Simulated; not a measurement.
## Single-point calculation, with input and output: SrCrO3 (part 1 of 2)

System: SrCrO3 (10 atoms in the cell).
Method: DFT, PBE, plane waves, PAW, Ueff = 3.7 eV on Cr d, spin-polarised.

The structure derives from a Materials Project entry. Figures and captions count atoms from 1; the log counts them from 0 in places.

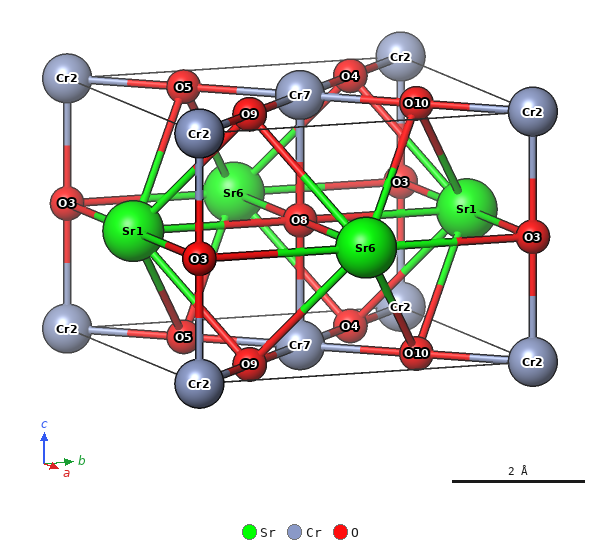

Figure 1. The structure as given in the input (ball-and-stick view of the cell of the calculation, seen slightly off an axis; atoms are numbered from 1 in the order of the input).

The input:
```yaml
crystal:
  lattice:
    - [0.0, 3.8521517868, 3.8521517868]
    - [0.0, -3.8521517868, 3.8521517868]
    - [3.8521517868, 0.0, 0.0]
  atoms:
    - { symbol: Sr, position: [0.5, 0.0, 0.5] }
    - { symbol: Cr, position: [0.0, 0.0, 0.0], spin: 2.0 }
    - { symbol: O, position: [0.0, 0.0, 0.5] }
    - { symbol: O, position: [0.25, -0.25, 0.0] }
    - { symbol: O, position: [0.25, 0.25, 0.0] }
    - { symbol: Sr, position: [1.0, 0.5, 0.5] }
    - { symbol: Cr, position: [0.5, 0.5, 0.0], spin: 2.0 }
    - { symbol: O, position: [0.5, 0.5, 0.5] }
    - { symbol: O, position: [0.75, 0.25, 0.0] }
    - { symbol: O, position: [0.75, 0.75, 0.0] }
basis:
  ecutwfc: 300
  ecutrho_ratio: 4
kpoints:
  mp_grid: { grid: [3, 3, 4] }
hamiltonian:
  xc: pbe
  hubbard: { sites: [{ species: Cr, l: d, u_eff: 3.7 }] }
scf:
  occupations: { method: gaussian, width: 0.05 }
output:
  forces: true
  stress: true
  eigenvalues: true
  populations: true
  hubbard: { sites: [{ species: Cr, l: d }] }
magnetization:
  spin_polarized: true
```

Machine: 2 threads of Arm Neoverse V1, 24 GiB of memory available, shared host.

Run as:
```bash
dft run input.yaml --threads 2 --pin off --max-ram 5120MiB --backend cpu --events-out ev --progress --plain --runs-dir out
```

Log:
```
Warning: basis.ecutwfc = 300 eV is below the records' recommended 420 eV, and the density's cutoff is lower with it unless basis.ecutrho_ratio is high enough to keep the records' density cutoff: compare with a run at a higher cutoff
Warning: basis.ecutrho_ratio = 4 (ecutrho = 1200 eV) is below the records' recommended 1680 eV
Sr: projections on atomic orbitals take those of the free atom [Ar 3d10] 4s2 4p6 5s2, of charge +0.00 (hamiltonian.pseudopotentials.projection_atoms); the dataset's partial waves leave at most 2.8e-6 of an orbital's norm unspanned inside its sphere
Cr: projections on atomic orbitals take those of the free atom [Ne] 3s2 3p6 3d5 4s1, of charge +0.00 (hamiltonian.pseudopotentials.projection_atoms); the dataset's partial waves leave at most 7.0e-7 of an orbital's norm unspanned inside its sphere
O: projections on atomic orbitals take those of the free atom [He] 2s2 2p4, of charge +0.00 (hamiltonian.pseudopotentials.projection_atoms); the dataset's partial waves leave at most 1.9e-8 of an orbital's norm unspanned inside its sphere
Engine: dft, aarch64-unknown-linux-gnu
Pseudopotentials: kind: paw
Pseudopotential: Sr, paw, valence charge 10, recommended cutoff 420 eV (normal), Sr.paw
Pseudopotential: Cr, paw, valence charge 14, recommended cutoff 420 eV (normal), Cr.paw
Pseudopotential: O, paw, valence charge 6, recommended cutoff 420 eV (normal), O.paw
Functional definition: PBE
  parameter kappa = 0.804
  parameter beta = 0.06672455060314922
  exchange = pbe_x(kappa = kappa, mu = beta*pi^2/3)
  correlation = pbe_c(beta = beta)
Crystal: 10 atoms, lattice volume = 114.325 Å³
Basis set: ecut = 300 eV, 1371 PW (Γ), exchange–correlation on 64×64×48 points (8 copies of the dense FFT grid, shifted against one another)
Bands: 54, of which v1, the nominal top of the filled ones, is band 42 counted from 1 (41 counted from 0)
Symmetry: 32 space group operations
Space group: Pm-3m (ITA 221), of the structure as read, at distance tolerance 4.9e-5 Å
Magnetic group: BNS 221.92 (UNI 1594), of the structure as read, at distance tolerance 4.9e-5 Å
k-points: 9 of 36
Non-local potential: Sr, projectors of the file, l = 0: 3, l = 1: 2, l = 2: 2
Non-local potential: Cr, projectors of the file, l = 0: 3, l = 1: 2, l = 2: 3, l = 3: 1
Non-local potential: O, projectors of the file, l = 0: 2, l = 1: 2, l = 2: 1
PAW form: soft (Blöchl's): semilocal exchange-correlation on the pseudo side does not see the compensation charge
PAW one-centre angular grid: Sr, 110 points (default); XC on 64 Gauss nodes
PAW one-centre angular grid: Cr, 590 points (default); XC on 64 Gauss nodes
PAW one-centre angular grid: O, 110 points (default); XC on 64 Gauss nodes
Initial density: superposition of atomic densities (chi_scale 0.1, normalization cell, long waves kept (reshape's long-wave potential 0.00 eV rms))
Starting moments: Σ|m| = 4 μB on 2 of 10 sites
Initial wavefunctions: pseudopotential atomic-orbital guess
Functional: x = pbe(κ = 0.804, μ = 0.2195149727645171), c = pbe(β = 0.06672455060314922)
SCF iter   1: F=—  HF=-17249.474867 eV  |F-HF|=—  |Δ(HF+E_count)|=         —  Δρ=6.03e-2 (↑6.03e-2 ↓5.26e-2)  dr2=1.68e1  dr2_m=3.08e-1  M=4.000 μB ∫|m|=4.458 μB  β_m=1.00  ethr=3.10e-3  ⟨swp⟩=8.2  Hψ=4263  notcnv=0  defer=1
preconditioner: auto → Kerker (q_TF=auto, 2.592 Å⁻¹)  [metal: Δε(μ)=0.003 eV  Ē_g=13.231 eV  σ=0.050 eV  W_gap=0.04  n_scr=38 (ndim 8)  ℏωp=27.8 eV  f_vac=0.000  D(μ)=9.66/eV (n_scr^D=112)]
spin=Collinear: Kerker preconditioning applied to the charge; magnetization (m = ρ↑ − ρ↓) channel mixes plain (no charge-response kernel on spin).
SCF iter   2: F=—  HF=-17248.055292 eV  |F-HF|=—  |Δ(HF+E_count)|=    1.42e0  Δρ=3.39e-2 (↑2.60e-2 ↓3.39e-2)  dr2=5.22e0  dr2_m=7.49e-2  M=4.000 μB ∫|m|=4.798 μB  β_m=1.00  ethr=3.10e-3  ⟨swp⟩=2.4  Hψ=2018  notcnv=0  defer=90
SCF iter   3: F=—  HF=-17247.419663 eV  |F-HF|=—  |Δ(HF+E_count)|=   6.36e-1  Δρ=2.22e-2 (↑2.22e-2 ↓1.44e-2)  dr2=1.18e0  dr2_m=6.85e-2  M=4.000 μB ∫|m|=5.157 μB  β_m=1.00  ethr=3.10e-3  ⟨swp⟩=2.6  Hψ=1533  notcnv=0  defer=93
SCF iter   4: F=—  HF=-17247.432274 eV  |F-HF|=—  |Δ(HF+E_count)|=   1.26e-2  Δρ=2.01e-2 (↑2.01e-2 ↓1.40e-2)  dr2=1.55e0  dr2_m=1.63e-2  M=4.000 μB ∫|m|=5.026 μB  β_m=0.30  ethr=1.40e-3  ⟨swp⟩=2.4  Hψ=1977  notcnv=0  defer=84
SCF iter   5: F=—  HF=-17247.514521 eV  |F-HF|=—  |Δ(HF+E_count)|=   8.22e-2  Δρ=2.71e-2 (↑2.71e-2 ↓1.18e-2)  dr2=1.60e0  dr2_m=6.88e-2  M=4.000 μB ∫|m|=5.551 μB  β_m=1.00  ethr=1.40e-3  ⟨swp⟩=2.1  Hψ=1770  notcnv=0  defer=84
SCF iter   6: F=—  HF=-17247.431908 eV  |F-HF|=—  |Δ(HF+E_count)|=   8.26e-2  Δρ=1.38e-2 (↑1.38e-2 ↓4.28e-3)  dr2=3.25e-1  dr2_m=2.84e-2  M=4.000 μB ∫|m|=5.246 μB  β_m=0.30  ethr=1.40e-3  ⟨swp⟩=2.0  Hψ=1954  notcnv=0  defer=84
SCF iter   7: F=—  HF=-17247.437280 eV  |F-HF|=—  |Δ(HF+E_count)|=   5.37e-3  Δρ=2.52e-3 (↑2.10e-3 ↓2.52e-3)  dr2=1.56e-2  dr2_m=1.50e-3  M=4.000 μB ∫|m|=5.385 μB  β_m=1.00  ethr=3.87e-4  ⟨swp⟩=2.1  Hψ=1333  notcnv=0  defer=86
SCF iter   8: F=—  HF=-17247.481706 eV  |F-HF|=—  |Δ(HF+E_count)|=   4.44e-2  Δρ=5.36e-3 (↑5.36e-3 ↓2.70e-3)  dr2=7.63e-2  dr2_m=2.23e-3  M=4.000 μB ∫|m|=5.459 μB  β_m=1.00  ethr=1.86e-5  ⟨swp⟩=2.0  Hψ=1809  notcnv=0  defer=86
SCF iter   9: F=—  HF=-17247.488165 eV  |F-HF|=—  |Δ(HF+E_count)|=   6.46e-3  Δρ=8.94e-4 (↑8.85e-4 ↓8.94e-4)  dr2=2.32e-3  dr2_m=3.07e-4  M=4.000 μB ∫|m|=5.435 μB  β_m=0.30  ethr=1.86e-5  ⟨swp⟩=2.0  Hψ=1589  notcnv=0  defer=86
SCF iter  10: F=—  HF=-17247.498106 eV  |F-HF|=—  |Δ(HF+E_count)|=   9.94e-3  Δρ=7.95e-4 (↑7.95e-4 ↓3.36e-4)  dr2=3.52e-4  dr2_m=2.62e-4  M=4.000 μB ∫|m|=5.434 μB  β_m=0.30  ethr=2.76e-6  ⟨swp⟩=2.6  Hψ=1441  notcnv=0  defer=86
Mixer restart at iter 10: flushing history
spin-set hold released at iteration 10 (site moments contracting): the magnetisation degrees of freedom join the quasi-Newton model from the next iteration; the mixer history was flushed
SCF iter  11: F=—  HF=-17247.503899 eV  |F-HF|=—  |Δ(HF+E_count)|=   5.79e-3  Δρ=6.27e-4 (↑6.27e-4 ↓2.93e-4)  dr2=1.42e-4  dr2_m=1.72e-4  M=4.000 μB ∫|m|=5.444 μB  β_m=0.65  ethr=4.20e-7  ⟨swp⟩=2.1  Hψ=1088  notcnv=0  defer=86
SCF iter  12: F=—  HF=-17247.511853 eV  |F-HF|=—  |Δ(HF+E_count)|=   7.95e-3  Δρ=6.23e-4 (↑6.23e-4 ↓3.91e-4)  dr2=8.32e-4  dr2_m=1.00e-4  M=4.000 μB ∫|m|=5.471 μB  β_m=0.62  ethr=1.69e-7  ⟨swp⟩=2.1  Hψ=1663  notcnv=0  defer=86
SCF iter  13: F=—  HF=-17247.511839 eV  |F-HF|=—  |Δ(HF+E_count)|=   1.41e-5  Δρ=4.36e-4 (↑4.36e-4 ↓1.42e-4)  dr2=1.34e-4  dr2_m=6.77e-5  M=4.000 μB ∫|m|=5.480 μB  β_m=0.75  ethr=1.69e-7  ⟨swp⟩=2.0  Hψ=1662  notcnv=0  defer=86
SCF iter  14: F=—  HF=-17247.511868 eV  |F-HF|=—  |Δ(HF+E_count)|=   2.86e-5  Δρ=1.40e-4 (↑1.40e-4 ↓3.99e-5)  dr2=2.06e-5  dr2_m=6.65e-6  M=4.000 μB ∫|m|=5.481 μB  β_m=0.88  ethr=1.60e-7  ⟨swp⟩=2.4  Hψ=1300  notcnv=0  defer=86
SCF iter  15: F=—  HF=-17247.511877 eV  |F-HF|=—  |Δ(HF+E_count)|=   9.40e-6  Δρ=1.38e-4 (↑1.38e-4 ↓6.90e-5)  dr2=4.19e-5  dr2_m=1.91e-6  M=4.000 μB ∫|m|=5.480 μB  β_m=0.67  ethr=2.45e-8  ⟨swp⟩=2.1  Hψ=1630  notcnv=0  defer=86
SCF iter  16: F=—  HF=-17247.511872 eV  |F-HF|=—  |Δ(HF+E_count)|=   5.02e-6  Δρ=3.53e-5 (↑3.53e-5 ↓1.50e-5)  dr2=3.35e-6  dr2_m=2.12e-7  M=4.000 μB ∫|m|=5.481 μB  β_m=0.83  ethr=2.45e-8  ⟨swp⟩=2.0  Hψ=1278  notcnv=0  defer=86
SCF iter  17: F=—  HF=-17247.511872 eV  |F-HF|=—  |Δ(HF+E_count)|=   1.31e-7  Δρ=7.50e-6 (↑6.61e-6 ↓7.50e-6)  dr2=2.23e-7  dr2_m=1.51e-8  M=4.000 μB ∫|m|=5.481 μB  β_m=0.81  ethr=3.98e-9  ⟨swp⟩=2.2  Hψ=1459  notcnv=0  defer=86
SCF iter  18: F=-17247.511872 eV  HF=-17247.511872 eV  |F-HF|=1.05e-8  |Δ(HF+E_count)|=   2.46e-8  Δρ=4.85e-6 (↑4.85e-6 ↓2.18e-6)  dr2=4.66e-8  dr2_m=5.19e-9  M=4.000 μB ∫|m|=5.481 μB  ethr=1.19e-10  ⟨swp⟩=11.6  Hψ=4147  notcnv=0
SCF 1 converged in 18 iterations: F = -17247.511872 eV  dr2 = 4.66e-8
  greatest PAW one-centre occupation: 1.000 electrons in one spin orbital (limit 2), on the Cr atom at site 6 (counted from 0), in its partial waves of l = 0
Symmetry: 16 space group operations
Initial density: read from a saved state, or passed on in memory by an earlier SCF of this step, an earlier step, the calling program or the single point that the run made first
Starting moments: Σ|m| = 4 μB on 2 of 10 sites; this step starts from the density that it was given
Initial wavefunctions: those read from a saved state, or passed on in memory by an earlier step or the calling program
iter 1 solved again at ethr=5.55e-11 eV; its pass at ethr=1.19e-6 eV (dr2=4.66e-8 eV) is discarded
SCF iter   1: F=—  HF=-17247.511872 eV  |F-HF|=—  |Δ(HF+E_count)|=         —  Δρ=4.85e-6 (↑4.85e-6 ↓2.18e-6)  dr2=4.66e-8  dr2_m=5.19e-9  M=4.000 μB ∫|m|=5.481 μB  ethr=5.55e-11  ⟨swp⟩=1.0  Hψ=4025  notcnv=0
preconditioner: auto → Kerker (q_TF=auto, 2.592 Å⁻¹)  [metal: Δε(μ)=0.025 eV  Ē_g=12.466 eV  σ=0.050 eV  W_gap=0.28  n_scr=38 (ndim 8)  ℏωp=27.8 eV  f_vac=0.000  D(μ)=9.34/eV (n_scr^D=112)]
spin=Collinear: Kerker preconditioning applied to the charge; magnetization (m = ρ↑ − ρ↓) channel mixes plain (no charge-response kernel on spin).
SCF iter   2: F=—  HF=-17247.511949 eV  |F-HF|=—  |Δ(HF+E_count)|=   7.69e-5  Δρ=5.97e-4 (↑5.97e-4 ↓2.21e-4)  dr2=8.50e-4  dr2_m=4.26e-5  M=4.000 μB ∫|m|=5.476 μB  ethr=1.19e-6  ⟨swp⟩=1.0  Hψ=3344  notcnv=0
SCF iter   3: F=—  HF=-17247.511868 eV  |F-HF|=—  |Δ(HF+E_count)|=   8.03e-5  Δρ=3.59e-5 (↑3.59e-5 ↓3.54e-5)  dr2=3.41e-6  dr2_m=1.56e-7  M=4.000 μB ∫|m|=5.479 μB  ethr=1.15e-6  ⟨swp⟩=1.0  Hψ=2016  notcnv=0
SCF iter   4: F=-17247.511876 eV  HF=-17247.511876 eV  |F-HF|=5.77e-9  |Δ(HF+E_count)|=   7.24e-6  Δρ=2.45e-6 (↑2.45e-6 ↓2.05e-6)  dr2=8.52e-9  dr2_m=1.29e-9  M=4.000 μB ∫|m|=5.480 μB  ethr=1.19e-10  ⟨swp⟩=2.2  Hψ=2385  notcnv=0
an SCF along what the orbitals of the run's state read of its open shells (or to have them read: on a GPU, or by another smearing), with 16 of the crystal's symmetry operations given up, reached no lower state that the run goes on to. This is no proof of a minimum
k-points: 12 of 36
iter 1 solved again at ethr=5.55e-11 eV; its pass at ethr=1.19e-6 eV (dr2=4.66e-8 eV) is discarded
```

Time and hardware: the run behind this (10 atoms in its input) took 33 s of wall time on 2 threads of Arm Neoverse V1. The machine was shared with other jobs. The program was a development build.
